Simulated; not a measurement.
# V_Br in Na₃BrO by PBEsol and r²SCAN

A Br vacancy (V_Br) in Na₃BrO (Pm3̄m), in a supercell of 60 atoms, run with PBEsol and with r²SCAN, both on PBEsol geometries, the first with 2 × 2 × 2 k-points, the second with 1 × 1 × 1 k-points. Chemical potentials are those of the pure elements in each functional. For Br this is the Br-rich limit, where the defect costs the most; other conditions shift all charge states alike. Each panel has its own valence edge at zero. The table lists the levels that lie inside the gap in both.

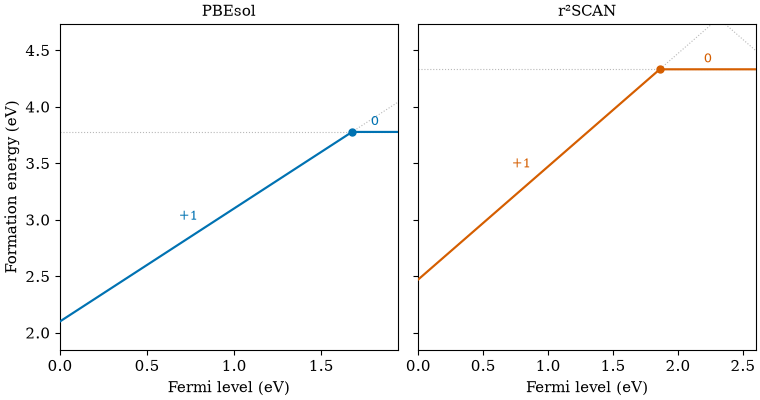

| level above the valence edge (eV) | PBEsol | r²SCAN |
| --- | --- | --- |
| ε(+1/0) | 1.68 | 1.86 |
| gap | 1.94 | 2.60 |

The gap opens from 1.94 eV in PBEsol to 2.60 eV in r²SCAN. Through the gap the lowest state goes +1 → 0 in both. ε(+1/0) moves up by 0.18 eV, counted from each one's valence edge. Under these conditions the neutral defect costs 3.78 eV in PBEsol and 4.33 eV in r²SCAN. The k-points differ too, so differences of a tenth of an eV needn't come from the functional. Charge states from +1 to −1 were run. Charges whose carriers would sit in a band of the host aren't drawn. Dotted lines continue the other charge states. Whether Na₃BrO takes this structure at room conditions isn't tested here.

Unless a measurement is named, the values are calculated.

Measured cost of this study's runs, whether or not they are used above, all on 4 threads of Arm Neoverse V1, shared host:

| run | level | formula | atoms | charge | k-mesh | cutoff | runs | wall time |
| --- | --- | --- | --- | --- | --- | --- | --- | --- |
| relaxation of atoms | PBEsol | Na36Br11O12 | 59 | -1 to +1 | 1×1×1 | 420 eV | 2 | 57 to 60 s each |
| relaxation of atoms | PBEsol, spin-polarised | Na36Br11O12 | 59 | -1 to 0 | 1×1×1 | 420 eV | 2 | 2 to 2.2 min each |
| SCF | PBEsol | Na3BrO | 15 | 0 | 1×2×2 to 2×4×4 | 420 eV | 2 | 2.4 to 4.5 s each |
| SCF and bands | PBEsol | Na3BrO | 5 | 0 | 6×6×6 | 420 eV | 2 | 1.9 s each |
| SCF, from a saved state | PBEsol | Na36Br11O12 | 59 | -1 to +1 | 2×2×2 | 420 eV | 2 | 1.7 to 1.9 min each |
| SCF, from a saved state | PBEsol, spin-polarised | Na36Br11O12 | 59 | 0 | 2×2×2 | 420 eV | 3 | 3.4 to 3.6 min each |
| SCF and fields at the nuclei, from a saved state | PBEsol, spin-polarised | Na36Br11O12 | 59 | -1 to 0 | 2×2×2 | 420 eV | 2 | 3.8 to 4.1 min each |
| place-levels (post-processing) | PBEsol | Na36Br11O12 | 59 | 0 | – | – | 1 | 0.49 s |
| SCF | r2SCAN | Na36Br11O12 | 59 | -1 to +1 | 1×1×1 | 500 eV | 2 | 48 to 53 s each |
| SCF and fields at the nuclei | r2SCAN, spin-polarised | Na36Br11O12 | 59 | -1 to 0 | 1×1×1 | 500 eV | 2 | 2.1 to 2.2 min each |
| SCF | r2SCAN | Na3BrO | 15 | 0 | 1×2×2 | 500 eV | 1 | 4.8 s |
| SCF and bands | r2SCAN | Na3BrO | 5 | 0 | 6×6×6 | 500 eV | 1 | 4.1 s |
| place-levels (post-processing) | r2SCAN | Na36Br11O12 | 59 | 0 | – | – | 1 | 0.28 s |

Each time is that of one step. Some steps read the files of earlier runs, which need not all be listed here.
